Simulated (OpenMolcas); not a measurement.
Run report: V²⁺, multiconfigurational calculation

System: V²⁺, among 5 point charges of −2.08 e at 1.78 Å, trigonal bipyramid (D3h), axial distortion 0.86, whose field is part of the energies.
Method: state-averaged CASSCF, active space 3 electrons in the shell 3d, basis ANO-RCC-VDZP, DKH2 scalar Hamiltonian, spin-orbit coupling by RASSI with atomic mean-field integrals (OpenMolcas).

### Input file
```
&GATEWAY
Coord
1

V 0.0 0.0 0.0
Basis=ANO-RCC-VDZP
Group=NoSym
NoMove
AngMom=0.0 0.0 0.0
AMFI
XField
5 Angstrom 0
1.780000 0.000000 0.000000 -2.080000
-0.890000 1.541525 0.000000 -2.080000
-0.890000 -1.541525 0.000000 -2.080000
0.000000 0.000000 1.530800 -2.080000
0.000000 0.000000 -1.530800 -2.080000
&SEWARD
&RASSCF
FileOrb=start.orb
Symmetry=1
Spin=4
nActEl=3 0 0
Inactive=9
Ras2=5
CIRoot=10 10 1
SDav=10
CIMx=300
Iter=120 100
PrWF=0.3
OrbListing=Nothing
MaxOrb=0
SupSym
1
10 10 11 12 13 14 23 24 25 26 27
>>> COPY $Project.JobIph JOB001
&RASSCF
FileOrb=start.orb
Symmetry=1
Spin=2
nActEl=3 0 0
Inactive=9
Ras2=5
CIRoot=40 40 1
SDav=40
CIMx=300
Iter=120 100
PrWF=0.3
OrbListing=Nothing
MaxOrb=0
SupSym
1
10 10 11 12 13 14 23 24 25 26 27
>>> COPY $Project.JobIph JOB002
&RASSI
NrOfJobIphs=2 10 40
1 2 3 4 5 6 7 8 9 10
1 2 3 4 5 6 7 8 9 10 11 12 13 14 15 16 17 18 19 20 21 22 23 24 25 26 27
28 29 30 31 32 33 34 35 36 37 38 39 40
IphNames
JOB001
JOB002
EJob
SpinOrbit
DIPRint=1.0
SOCoupling=1000.0
Subsets=2
Property=9
'ANGMOM' 1 'ANGMOM' 2 'ANGMOM' 3 'MLTPL  1' 1 'MLTPL  1' 2 'MLTPL  1' 3
'AMFI' 1 'AMFI' 2 'AMFI' 3
SOProperty=3
'ANGMOM' 1 'ANGMOM' 2 'ANGMOM' 3
```

The file start.orb holds starting orbitals from an earlier step. A driver script formed the levels outside the program, from RASSI's spin-orbit matrix and the active-space energies, averaged over the components of each term or state.

Command:
```bash
OMP_NUM_THREADS=1 MOLCAS_MEM=1689 MOLCAS_PROJECT=a pymolcas a.inp > a.log  # once for each step of the input, in one work folder
```

### Log (extracts)
```
--- SEWARD ---
Basis set label: V.ANO-RCC...5S4P2D1F.

      Electronic valence basis set:
      ------------------
      Associated Effective Charge  23.000000 au
      Associated Actual Charge     23.000000 au
      Nuclear Model: Point charge

      Shell  nPrim  nBasis  Cartesian Spherical Contaminant
         s      21       5        X
         p      15       4        X
         d      10       2                 X
         f       6       1                 X
                  Relativistic Douglas-Kroll-Hess integrals:
                    - DKH order of Hamiltonian: 2
                    - DKH order of Properties : 0
                  Atomic mean-field integrals
--- RASSCF ---
Wave function specifications:
      -----------------------------

      Number of closed shell electrons          18
      Number of electrons in active shells       3
      Max number of holes in RAS1 space          0
      Max nr of electrons in RAS3 space          0
      Number of inactive orbitals                9
      Number of active orbitals                  5
      Number of secondary orbitals              20
      Spin quantum number                      1.5
      State symmetry                             1
Orbital specifications:
      -----------------------

      Symmetry species                           1
                                                 a
      Frozen orbitals                            0
      Inactive orbitals                          9
      Active orbitals                            5
      RAS1 orbitals                              0
      RAS2 orbitals                              5
      RAS3 orbitals                              0
      Secondary orbitals                        20
      Deleted orbitals                           0
      Number of basis functions                 34
      Number of CSFs                            10
      Number of root(s) required                10
      Iter CI   SX   CI       RASSCF       Energy    max ROT     max BLB   max BLB  Level Ln srch  Step   QN
          iter iter root      energy       change     param      element    value   shift minimum  type update
 Nr of preliminary CI iterations:   1
        1   1    7    0  -954.02241070    0.00E+00  -1.86E-01*   9  22 1 -1.87E-01*  0.19   0.00    SX    NO
        2   1    7    0  -954.05460963   -3.22E-02* -7.18E-02    7  20 1  4.82E-02*  0.22   0.00    SX    NO
        3   1    7    0  -954.05933175   -4.72E-03* -3.15E-02    9  22 1 -3.97E-02*  0.16   0.00    SX    NO
        4   1    7    0  -954.06016547   -8.34E-04*  1.94E-02    7  20 1  1.79E-02*  0.18   0.00    SX    NO
        5   1    7    0  -954.06041229   -2.47E-04* -5.91E-03    9  22 1 -1.32E-02*  0.16   0.63    QN   YES
        6   1    5    0  -954.06054987   -1.38E-04* -1.00E-03    9  22 1 -9.99E-04*  0.17   1.04    QN   YES
        7   1    5    0  -954.06055179   -1.93E-06* -4.22E-04   11  24 1 -1.47E-04*  0.17   1.42    LS   YES
        8   1    5    0  -954.06055198   -1.86E-07*  2.11E-04    9  22 1  2.13E-04*  0.17   1.00    QN   YES
        9   1    4    0  -954.06055204   -5.85E-08*  2.30E-05    9  22 1  2.74E-05   0.17   1.11    QN   YES
       10   1    3    0  -954.06055204   -7.96E-10  -2.83E-06    9  19 1 -2.70E-06   0.17   1.05    QN   YES
      Convergence after 10 iterations
       11   1    3    0  -954.06055204   -1.08E-11  -2.83E-06    9  19 1 -5.42E-07   0.17   1.05    QN   YES
      Natural orbitals and occupation numbers for root  1
      sym 1:   0.000000   1.000000   0.000000   1.000000   1.000000
      Natural orbitals and occupation numbers for root  2
      sym 1:   1.000000   1.000000   0.000000   1.000000   0.000000
      Natural orbitals and occupation numbers for root  3
      sym 1:   0.025408   0.974592   0.974592   1.000000   0.025408
::    RASSCF root number  1 Total energy:   -954.13968155
::    RASSCF root number  2 Total energy:   -954.13968153
::    RASSCF root number  3 Total energy:   -954.12843203
::    RASSCF root number  4 Total energy:   -954.12843202
::    RASSCF root number  5 Total energy:   -954.03582153
::    RASSCF root number  6 Total energy:   -954.03103530
::    RASSCF root number  7 Total energy:   -954.03103530
::    RASSCF root number  8 Total energy:   -954.00294085
::    RASSCF root number  9 Total energy:   -954.00294085
::    RASSCF root number 10 Total energy:   -953.96551941
--- RASSCF ---
Wave function specifications:
      -----------------------------

      Number of closed shell electrons          18
      Number of electrons in active shells       3
      Max number of holes in RAS1 space          0
      Max nr of electrons in RAS3 space          0
      Number of inactive orbitals                9
      Number of active orbitals                  5
      Number of secondary orbitals              20
      Spin quantum number                      0.5
      State symmetry                             1
Orbital specifications:
      -----------------------

      Symmetry species                           1
                                                 a
      Frozen orbitals                            0
      Inactive orbitals                          9
      Active orbitals                            5
      RAS1 orbitals                              0
      RAS2 orbitals                              5
      RAS3 orbitals                              0
      Secondary orbitals                        20
      Deleted orbitals                           0
      Number of basis functions                 34
      Number of CSFs                            40
      Number of root(s) required                40
      Iter CI   SX   CI       RASSCF       Energy    max ROT     max BLB   max BLB  Level Ln srch  Step   QN
          iter iter root      energy       change     param      element    value   shift minimum  type update
 Nr of preliminary CI iterations:   1
        1   1    4    0  -953.97415247    0.00E+00  -2.56E-02   12  25 1 -9.58E-03*  0.11   0.00    SX    NO
        2   1    7    0  -953.97500454   -8.52E-04*  1.88E-02    7  20 1 -2.43E-02*  0.09   0.00    SX    NO
        3   1    7    0  -953.97515632   -1.52E-04* -1.65E-02    8  21 1  1.48E-02*  0.10   0.00    SX    NO
        4   1    7    0  -953.97524399   -8.77E-05*  1.33E-02    7  20 1 -1.35E-02*  0.09   0.00    SX    NO
        5   1    7    0  -953.97530065   -5.67E-05* -5.92E-03    7  20 1  1.09E-02*  0.10   0.55    LS   YES
        6   1    5    0  -953.97542841   -1.28E-04*  2.07E-04    9  22 1  1.29E-04*  0.09   1.03    QN   YES
        7   1    4    0  -953.97542852   -1.11E-07*  2.01E-05    7  20 1 -3.80E-05   0.09   1.07    QN   YES
        8   1    3    0  -953.97542853   -2.05E-09   2.30E-06    7  20 1 -9.03E-06   0.09   1.17    QN   YES
      Convergence after  8 iterations
        9   1    3    0  -953.97542853   -6.84E-11   2.30E-06    7  17 1  2.49E-07   0.09   1.17    QN   YES
      Natural orbitals and occupation numbers for root  1
      sym 1:   0.000000   0.500000   0.999998   1.000002   0.500000
      Natural orbitals and occupation numbers for root  2
      sym 1:   0.000000   0.500000   0.999998   1.000002   0.500000
      Natural orbitals and occupation numbers for root  3
      sym 1:   0.006646   0.993354   0.503323   0.503324   0.993354
::    RASSCF root number  1 Total energy:   -954.07974048
::    RASSCF root number  2 Total energy:   -954.07974048
::    RASSCF root number  3 Total energy:   -954.07965037
::    RASSCF root number  4 Total energy:   -954.07965037
::    RASSCF root number  5 Total energy:   -954.07784284
::    RASSCF root number  6 Total energy:   -954.07784283
::    RASSCF root number  7 Total energy:   -954.07119515
::    RASSCF root number  8 Total energy:   -954.07119515
::    RASSCF root number  9 Total energy:   -954.06776771
::    RASSCF root number 10 Total energy:   -954.06708779
::    RASSCF root number 11 Total energy:   -954.06708779
::    RASSCF root number 12 Total energy:   -954.06699892
::    RASSCF root number 13 Total energy:   -954.06699892
::    RASSCF root number 14 Total energy:   -954.06083544
::    RASSCF root number 15 Total energy:   -954.05568849
::    RASSCF root number 16 Total energy:   -954.05568848
::    RASSCF root number 17 Total energy:   -953.99982896
::    RASSCF root number 18 Total energy:   -953.99982896
::    RASSCF root number 19 Total energy:   -953.98641684
::    RASSCF root number 20 Total energy:   -953.98641683
::    RASSCF root number 21 Total energy:   -953.96983188
::    RASSCF root number 22 Total energy:   -953.96983188
::    RASSCF root number 23 Total energy:   -953.96407323
::    RASSCF root number 24 Total energy:   -953.96110118
::    RASSCF root number 25 Total energy:   -953.96110118
::    RASSCF root number 26 Total energy:   -953.95857169
::    RASSCF root number 27 Total energy:   -953.95857169
::    RASSCF root number 28 Total energy:   -953.94850057
::    RASSCF root number 29 Total energy:   -953.92868400
::    RASSCF root number 30 Total energy:   -953.92868400
--- RASSI ---
SPIN-FREE ENERGIES:
  (Shifted by EMIN (a.u.) =       -954.1396815463)

 SF State       Relative EMIN(au)   Rel lowest level(eV)    D:o, cm**(-1)      L_eff

     1             0.0000000000        0.0000000000              0.0000         2.9
     2             0.0000000150        0.0000004086              0.0033         2.9
     3             0.0112495210        0.3061150614           2468.9845         2.3
     4             0.0112495223        0.3061150977           2468.9848         2.3
    11             0.0599410663        1.6310795063          13155.5434         5.0
    12             0.0599410663        1.6310795063          13155.5434         5.0
    13             0.0600311777        1.6335315626          13175.3206         4.3
    14             0.0600311777        1.6335315626          13175.3206         4.3
    15             0.0618387014        1.6827167881          13572.0262         3.9
    16             0.0618387182        1.6827172469          13572.0299         3.9
    17             0.0684863964        1.8636097857          15031.0266         3.6
    18             0.0684863964        1.8636097857          15031.0266         3.6
    19             0.0719138332        1.9568750920          15783.2620         3.2
    20             0.0725937548        1.9753767006          15932.4876         2.6
    21             0.0725937554        1.9753767173          15932.4877         2.6
    22             0.0726826264        1.9777950215          15951.9926         4.0
    23             0.0726826264        1.9777950215          15951.9926         4.0
    24             0.0788461087        2.1455119182          17304.7206         2.9
    25             0.0839930601        2.2855675993          18434.3459         3.3
    26             0.0839930636        2.2855676943          18434.3467         3.3
     5             0.1038600113        2.8261748837          22794.6377         2.9
     6             0.1086462429        2.9564148802          23845.0941         3.0
     7             0.1086462429        2.9564148802          23845.0941         3.0
     8             0.1367406922        3.7209037917          30011.1130         1.9
     9             0.1367406940        3.7209038399          30011.1134         1.9
    27             0.1398525843        3.8055826880          30694.0944         2.6
    28             0.1398525843        3.8055826880          30694.0944         2.6
    29             0.1532647030        4.1705450322          33637.7142         3.0
    30             0.1532647137        4.1705453223          33637.7165         3.0
    31             0.1698496630        4.6218447844          37277.6922         4.6
    32             0.1698496630        4.6218447844          37277.6922         4.6
    10             0.1741621315        4.7391930298          38224.1696         1.0
    33             0.1756083193        4.7785458055          38541.5712         2.9
    34             0.1785803694        4.8594194090          39193.8608         4.5
    35             0.1785803694        4.8594194090          39193.8608         4.5
    36             0.1811098577        4.9282502908          39749.0193         3.5
    37             0.1811098595        4.9282503390          39749.0196         3.5
    38             0.1911809793        5.2022994708          41959.3750         3.7
    39             0.2109975463        5.7415357306          46308.6087         3.0
    40             0.2109975472        5.7415357534          46308.6089         3.0
Eigenvalues of complex Hamiltonian:
   -----------------------------------
  (Shifted by EMIN (a.u.) =       -954.1396815463)

 SO State       Relative EMIN(au)   Rel lowest level(eV)    D:o, cm**(-1)     J-value

     1            -0.0007443243        0.0000000000              0.0000         2.5
     2            -0.0007443243        0.0000000000              0.0000         2.5
     3            -0.0002816513        0.0125899736            101.5450         2.7
     4            -0.0002816513        0.0125899736            101.5450         2.7
     5             0.0002000323        0.0256972539            207.2623         2.8
     6             0.0002000323        0.0256972539            207.2623         2.8
     7             0.0007003550        0.0393117276            317.0705         2.5
     8             0.0007003550        0.0393117276            317.0705         2.5
     9             0.0109415050        0.3179876145           2564.7431         2.4
    10             0.0109415050        0.3179876145           2564.7431         2.4
    11             0.0111425549        0.3234584617           2608.8684         2.8
    12             0.0111425549        0.3234584617           2608.8684         2.8
    13             0.0113474196        0.3290331153           2653.8310         2.8
    14             0.0113474196        0.3290331153           2653.8310         2.8
    15             0.0115553264        0.3346905482           2699.4613         2.5
    16             0.0115553264        0.3346905482           2699.4613         2.5
    17             0.0593144535        1.6342826012          13181.3781         2.2
    18             0.0593144535        1.6342826012          13181.3781         2.2
    19             0.0593504986        1.6352634386          13189.2891         2.2
    20             0.0593504986        1.6352634386          13189.2891         2.2
    21             0.0602190171        1.6588970306          13379.9069         1.8
    22             0.0602190171        1.6588970306          13379.9069         1.8
    23             0.0610247831        1.6808230410          13556.7521         1.9
    24             0.0610247831        1.6808230410          13556.7521         1.9
    25             0.0616115577        1.6967899899          13685.5342         3.5
    26             0.0616115577        1.6967899899          13685.5342         3.5
    27             0.0620170343        1.7078235703          13774.5260         3.4
    28             0.0620170343        1.7078235703          13774.5260         3.4
    29             0.0682219480        1.8766678732          15136.3472         3.7
    30             0.0682219480        1.8766678732          15136.3472         3.7
    31             0.0685637611        1.8859690818          15211.3665         3.2
    32             0.0685637611        1.8859690818          15211.3665         3.2
    33             0.0714848763        1.9654566764          15852.4772         2.8
    34             0.0714848763        1.9654566764          15852.4772         2.8
    35             0.0724242003        1.9910169838          16058.6350         2.9
    36             0.0724242003        1.9910169838          16058.6350         2.9
    37             0.0725025198        1.9931481660          16075.8241         3.3
    38             0.0725025198        1.9931481660          16075.8241         3.3
    39             0.0729658393        2.0057557340          16177.5110         2.9
    40             0.0729658393        2.0057557340          16177.5110         2.9
    41             0.0731967964        2.0120403956          16228.2002         2.3
Weights of the five most important spin-orbit-free states for each spin-orbit state.

 SO State  Total energy (au)           Spin-free states, spin, and weights
 -------------------------------------------------------------------------------------------------------
    1        -0.000744       1 1.5  0.4991    2 1.5  0.4991    3 1.5  0.0008    4 1.5  0.0008   21 0.5  0.0000
    2        -0.000744       1 1.5  0.4991    2 1.5  0.4991    3 1.5  0.0008    4 1.5  0.0008   21 0.5  0.0000
    3        -0.000282       1 1.5  0.4988    2 1.5  0.4987    3 1.5  0.0011    4 1.5  0.0011   16 0.5  0.0001
    4        -0.000282       1 1.5  0.4988    2 1.5  0.4987    3 1.5  0.0011    4 1.5  0.0011   16 0.5  0.0001
    5         0.000200       2 1.5  0.4990    1 1.5  0.4990    3 1.5  0.0009    4 1.5  0.0009   15 0.5  0.0001
    6         0.000200       2 1.5  0.4990    1 1.5  0.4990    3 1.5  0.0009    4 1.5  0.0009   15 0.5  0.0001
    7         0.000700       2 1.5  0.4999    1 1.5  0.4999   22 0.5  0.0001   23 0.5  0.0001    7 1.5  0.0000
    8         0.000700       2 1.5  0.4999    1 1.5  0.4999   22 0.5  0.0001   23 0.5  0.0001    6 1.5  0.0000
    9         0.010942       3 1.5  0.4999    4 1.5  0.4999   19 0.5  0.0001    5 1.5  0.0000   24 0.5  0.0000
   10         0.010942       3 1.5  0.4999    4 1.5  0.4999   19 0.5  0.0001    5 1.5  0.0000   24 0.5  0.0000
   11         0.011143       3 1.5  0.4989    4 1.5  0.4989    2 1.5  0.0008    1 1.5  0.0008   17 0.5  0.0001
   12         0.011143       3 1.5  0.4989    4 1.5  0.4989    2 1.5  0.0008    1 1.5  0.0008   17 0.5  0.0001
```

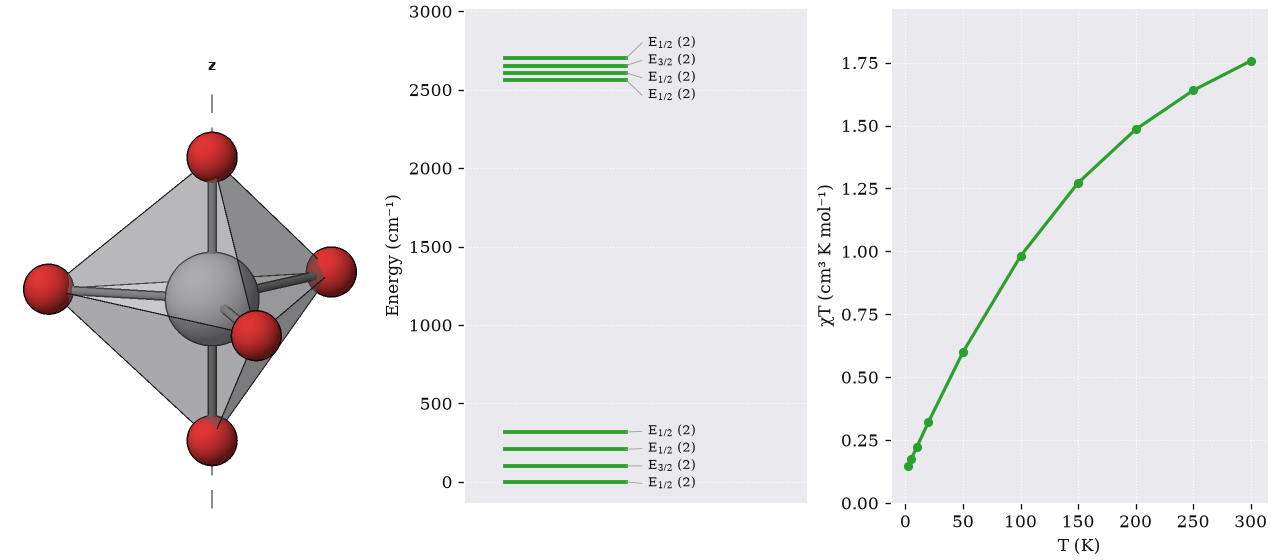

*V²⁺ (3d³) among 5 point charges of −2.08 e at 1.78 Å, arranged as: trigonal bipyramid (D3h), axial distortion 0.86, with its levels and susceptibility. Labels give the representation in O, Td, D4 or D3 as the site allows (double group for half-integer spin) where it could be assigned and, in brackets, the degeneracy; spin-free states, where drawn, share the zero of the spin-orbit levels. Powder susceptibility by Van Vleck's formula.*

The ground level is E₁/₂, a Kramers doublet, 100 % from states of spin multiplicity 4. Its principal g values are 0.00, 0.00 and 2.00, easy-axis. The next level lies at 102 cm⁻¹ (E₃/₂). χT is 0.145 cm³ K mol⁻¹ at 2 K and 1.76 at 300 K, an effective moment of 3.75 μB.

### Results in brief

- outcome: converged
- energy of the lowest spin-free term: −954.13968 hartree
- energy of the lowest spin-orbit level: −954.14043 hartree
- largest spread among components of a term: 0.0 cm⁻¹
- hardware: 1 thread of Arm Neoverse V1, 24 GiB of memory available, shared host
- wall time: 11 s

### Notes

Without dynamic correlation the splittings between terms come out too large, often by 20 to 50 %. Caveats: point charges lack covalency, field too small at true ligand charges.
